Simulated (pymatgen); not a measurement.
# Cs₂MoS₂O₂: X-ray and neutron lines compared

Cs₂MoS₂O₂ in the orthorhombic space group Pbcn, with a = 9.606 Å, b = 8.009 Å and c = 11.284 Å (computed by DFT). The two patterns below are simulations from the same structure, for Co Kα₁ radiation (1.7890 Å) and neutrons of 2.0775 Å (without magnetic scattering). The axis d doesn’t depend on the wavelength, so lines of the same planes stand at the same place.

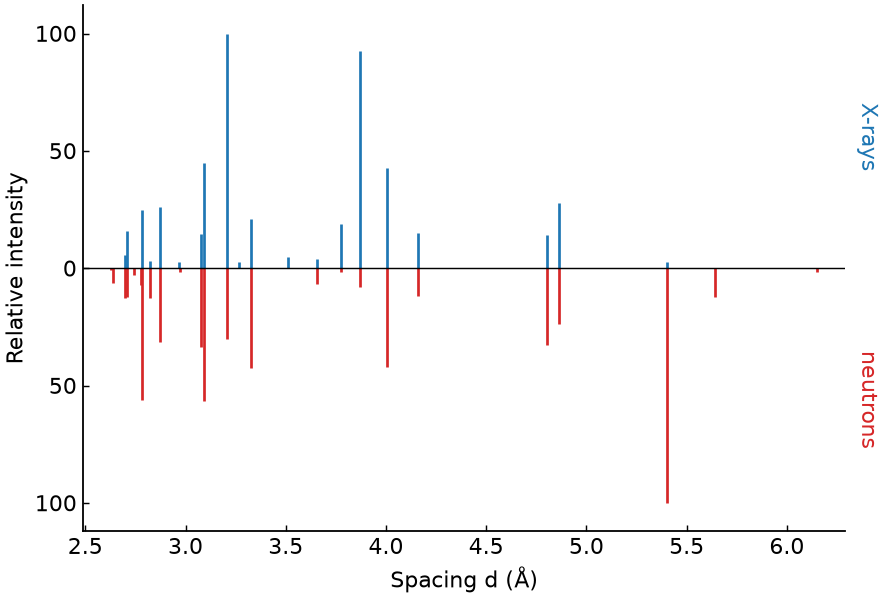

In the range that both cover, (113) (d = 3.209 Å) is the strongest line with X-rays and (111) (d = 5.401 Å) with neutrons. (111) goes from 3 % with X-rays to 100 % with neutrons. (211) goes from 92 % with X-rays to 8 % with neutrons. X-rays scatter from electrons, so Cs with 55 of them outweighs O with 8, and the atoms' scattering falls off towards small d. Neutrons scatter from nuclei, without such a fall-off, and with scattering lengths that have nothing to do with the number of electrons: 5.4 fm for Cs, 6.7 fm for Mo, 2.8 fm for S and 5.8 fm for O. Both patterns are scaled to their strongest line in the range shown; lines under about 2 % are missing. Whether Cs₂MoS₂O₂ takes this structure at room conditions isn't tested here.

Run times and hardware (pymatgen, Cs2MoS2O2), all on 1 thread of Arm Neoverse N1, shared host:

| run | wall time |
| --- | --- |
| X-ray powder pattern | 2.5 s |
| neutron powder pattern | 2.6 s |
